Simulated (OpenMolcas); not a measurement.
# triplet OCS: a chain of runs

Aim: a single-point energy (UHF/STO-3G), then the energy (CASSCF(2,2)/STO-3G), then a single-point energy (CASPT2(2,2)/STO-3G), then a single-point energy (SC-NEVPT2(2,2)/STO-3G), then the energy (MRCI(2,2)/STO-3G) of triplet OCS. 

The results are computed with OpenMolcas 26.06.

3 further runs of the same task are left out: 1 for a known fault of the program, 2 set aside as unsound or not needed.

**What is known from experiment.**

Microwave absorption spectroscopy gives ground-state bond lengths of $116 \pm 2$ pm for O–C and $156 \pm 3$ pm for C–S, quoted from earlier work [4]. These margins are unusually wide for microwave work on so small a molecule.

Laser-induced electron diffraction images the molecule within femtoseconds of ionization. For a cold beam of nearly pure ground-state OCS, a fit of scattering theory to the data gives $115 \pm 3$ pm for O–C and $155 \pm 4$ pm for C–S [4]. Both agree with the microwave values within the uncertainties. Freeing the O–S distance in the fit gives 270 pm, which the source takes as a linear molecule without sign of stretching [4].

Infrared spectroscopy of ices gives band positions for OCS in condensed surroundings. The C–O stretch lies at $2049\ \mathrm{cm^{-1}}$ in solid OCS on compact amorphous solid water at 10 K [2], and near $2040\ \mathrm{cm^{-1}}$ for OCS formed in irradiated CO:H$_2$S ice at 6 and 25 K [3]. In irradiated $^{13}$C$^{18}$O:CS$_2$ ice at 7 K, $^{18}$O$^{13}$CS is clearly identified at $1955\ \mathrm{cm^{-1}}$, whereas the $^{18}$OCS feature at $2009\ \mathrm{cm^{-1}}$ overlaps with C$_3$S$_2$ bands [3]. A band at $860\ \mathrm{cm^{-1}}$, seen when OCS and H atoms are codeposited on the water ice at 10 K, is assigned to the C–S stretch [2]. A harmonic calculation on the free molecule should place the C–O stretch higher, because anharmonicity lowers the fundamental by roughly $30\ \mathrm{cm^{-1}}$ and the ice lowers it further.

Infrared measurements in liquid argon give complexation enthalpies, from which energies for the isolated tetrel-bonded complexes are derived with large computed solvation, thermal and zero-point corrections: $-14.1 \pm 0.9$ kJ/mol with trimethylamine and $-13.6 \pm 1.2$ kJ/mol with dimethyl ether [1]. The difference lies within the uncertainties.

The experimental dipole moment, quoted from earlier work, is 0.715 D, described as pointing from O to S [1].

Sources

[1] "A Combined Experimental/Quantum-Chemical Study of Tetrel, Pnictogen, and Chalcogen Bonds of Linear Triatomic Molecules" (2021, doi:10.3390/molecules26226767)
[2] "Successive H-atom addition to solid OCS on compact amorphous solid water" (2021, arXiv:2109.02296)
[3] "Ice origins of OCS and chemistry of CS2-bearing ice mantles" (2024, arXiv:2410.07736)
[4] "Atomic-resolution imaging of carbonyl sulfide by laser-induced electron diffraction" (2019, arXiv:1905.03541)

The runs below aren't set against these values.

### Step 1. The system as given

OCS has 3 atoms, charge 0, and is taken as a triplet. As SMILES of the parent species, `O=C=S`. The shape is that of a GFN2-xTB optimisation. That shape belongs to the parent species and isn't relaxed for this state.

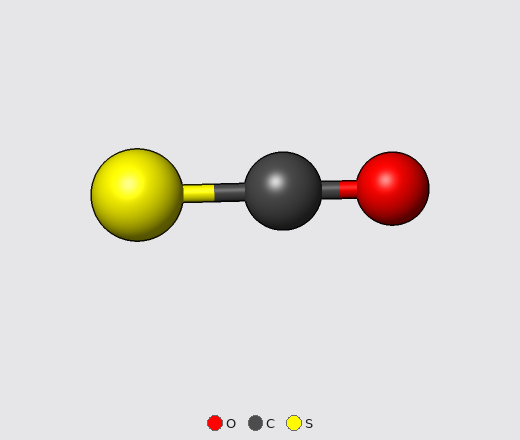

The structure, seen from a chosen angle (oxygen red, carbon dark grey, sulfur yellow).

### Step 2. The energy at UHF/STO-3G (run 1)

step1.inp

```
>>> EXPORT MOLCAS_PRINT=2
&gateway
baslib=$CurrDir
basisset
O.STO-3G....
O1 0.917690 0.682680 0.579560 angstrom
End of Basis
basisset
C.STO-3G....
C2 0.092740 0.066300 0.058350 angstrom
End of Basis
basisset
S.STO-3G....
S3 -1.010430 -0.748980 -0.637910 angstrom
End of Basis
&seward
&scf
uhf
spin=3
scramble=0.25
prorbitals=1 1
```

The basis set STO-3G is read from a file made from the Basis Set Exchange's data (not shown).

The run is started by

```bash
$ export MOLCAS_MEM=1860
$ pymolcas step1.inp > step1.log
```

The program printed, cut to the lines that bear on the results:

```text
--- Start Module: gateway ---
[...]
--- Stop Module: gateway /rc=_RC_ALL_IS_WELL_ ---
--- Start Module: seward ---
[...]
      Basis functions           19
--- Stop Module: seward /rc=_RC_ALL_IS_WELL_ ---
--- Start Module: scf ---
[...]
       Convergence after  26 Iterations
[...]
::    Total SCF energy                               -504.2509571528
[...]
      Total spin, S                                     1.0013696104
[...]
      Total electronic charge=   30.000000
      Total            charge=   -0.000000
[...]
      Dipole Moment (debye):
      Origin of the operator (angstrom)=   -0.2754   -0.2040   -0.1738
                   X= -1.1806E+00               Y= -8.7577E-01               Z= -7.3998E-01           Total=  1.6457E+00
      Quadrupole Moment (debye*angstrom):
[...]
--- Stop Module: scf /rc=_RC_ALL_IS_WELL_ ---
[...]
```

Run time: 2 s. Hardware: 1 thread of Arm Neoverse V2, shared host; peak memory 0.37 GiB.

### Step 3. A single-point energy at CASSCF(2,2)/STO-3G (run 2)

step2.input

```
>>> EXPORT MOLCAS_PRINT=2
&GATEWAY
BasLib
$CurrDir
BasisSet
O.STO-3G....
O1 0.917690 0.682680 0.579560 angstrom
End of Basis
BasisSet
C.STO-3G....
C2 0.092740 0.066300 0.058350 angstrom
End of Basis
BasisSet
S.STO-3G....
S3 -1.010430 -0.748980 -0.637910 angstrom
End of Basis
&SEWARD
&RASSCF
FileOrb
$CurrDir/step1.UnaOrb
Spin
3
Nactel
2 0 0
Inactive
14
Ras2
2
OrbListing
Nothing
```

The basis set STO-3G is read from a file made from the Basis Set Exchange's data (not shown).

The run is started by

```bash
$ export MOLCAS_MEM=1860
$ pymolcas step2.input > step2.log
```

The program printed, cut to the lines that bear on the results:

```text
--- Start Module: gateway ---
[...]
--- Stop Module: gateway /rc=_RC_ALL_IS_WELL_ ---
--- Start Module: seward ---
[...]
      Basis functions           19
--- Stop Module: seward /rc=_RC_ALL_IS_WELL_ ---
--- Start Module: rasscf ---
[...]
      Number of active orbitals                  2
[...]
      Spin quantum number                      1.0
[...]
      Active orbitals                            2
[...]
      Number of CSFs                             1
[...]
      Number of root(s) required                 1
[...]
      Convergence after  5 iterations
[...]
      printout of CI-coefficients larger than  0.05 for root  1
      energy=    -504.249550
      conf/sym  11     Coeff  Weight
             1  uu   1.00000 1.00000
      Natural orbitals and occupation numbers for root  1
      sym 1:   1.000000   1.000000
      ************************************************************************************************************************
      *                                                    Final results                                                     *
[...]
::    RASSCF root number  1 Total energy:   -504.24955006
[...]
      Total electronic charge=   30.000000
      Total            charge=   -0.000000
[...]
      Dipole Moment (debye):
      Origin of the operator (angstrom)=   -0.2754   -0.2040   -0.1738
                   X= -1.1811E+00               Y= -8.7616E-01               Z= -7.4033E-01           Total=  1.6464E+00
      Quadrupole Moment (debye*angstrom):
[...]
--- Stop Module: rasscf /rc=_RC_ALL_IS_WELL_ ---
[...]
```

It took 1.7 s on 1 thread of Arm Neoverse V2, shared host; peak memory 0.37 GiB.

### Step 4. A single-point energy at CASPT2(2,2)/STO-3G (run 3)

step3.inp

```
* COS CASPT2
>>> EXPORT MOLCAS_PRINT=2
&GATEWAY
BasLib=$CurrDir
BasisSet
O.STO-3G....
O1 0.917690 0.682680 0.579560 angstrom
End of Basis
BasisSet
C.STO-3G....
C2 0.092740 0.066300 0.058350 angstrom
End of Basis
BasisSet
S.STO-3G....
S3 -1.010430 -0.748980 -0.637910 angstrom
End of Basis
&SEWARD
&RASSCF
FileOrb=$CurrDir/step2.RasOrb
Spin=3
Nactel=2 0 0
Inactive=14
Ras2=2
OrbListing=Nothing
&CASPT2
Imaginary=0.1
Frozen=7
```

The basis set STO-3G is read from a file made from the Basis Set Exchange's data (not shown).

The run is started by

```bash
$ export MOLCAS_MEM=1860
$ pymolcas step3.inp > step3.log
```

The program printed, cut to the lines that bear on the results:

```text
--- Start Module: gateway ---
[...]
--- Stop Module: gateway /rc=_RC_ALL_IS_WELL_ ---
[...]
      Basis functions           19
[...]
--- Start Module: rasscf ---
[...]
      Number of active orbitals                  2
[...]
      Spin quantum number                      1.0
[...]
      Active orbitals                            2
[...]
      Number of CSFs                             1
[...]
      Number of root(s) required                 1
[...]
      Convergence after  4 iterations
[...]
      printout of CI-coefficients larger than  0.05 for root  1
      energy=    -504.249550
      conf/sym  11     Coeff  Weight
             1  uu   1.00000 1.00000
      Natural orbitals and occupation numbers for root  1
      sym 1:   1.000000   1.000000
      ************************************************************************************************************************
      *                                                    Final results                                                     *
[...]
::    RASSCF root number  1 Total energy:   -504.24955006
[...]
      Total electronic charge=   30.000000
      Total            charge=   -0.000000
[...]
      Dipole Moment (debye):
      Origin of the operator (angstrom)=   -0.2754   -0.2040   -0.1738
                   X= -1.1811E+00               Y= -8.7618E-01               Z= -7.4034E-01           Total=  1.6465E+00
      Quadrupole Moment (debye*angstrom):
[...]
--- Stop Module: rasscf /rc=_RC_ALL_IS_WELL_ ---
--- Start Module: caspt2 ---
[...]
 ###    WARNING: User changed nr of frozen orbitals.                         ###
 ###############################################################################
[...]
      E2 (Variational):          -0.1072419728
      Total energy:            -504.3567920312
[...]
      Reference weight:           0.94871
[...]
::    CASPT2 Root  1     Total energy:   -504.35679203
[...]
--- Stop Module: caspt2 /rc=_RC_ALL_IS_WELL_ ---
[...]
```

It took 1.9 s on 1 thread of Arm Neoverse V2, shared host; peak memory 0.37 GiB.

[end of part 1 of 2]
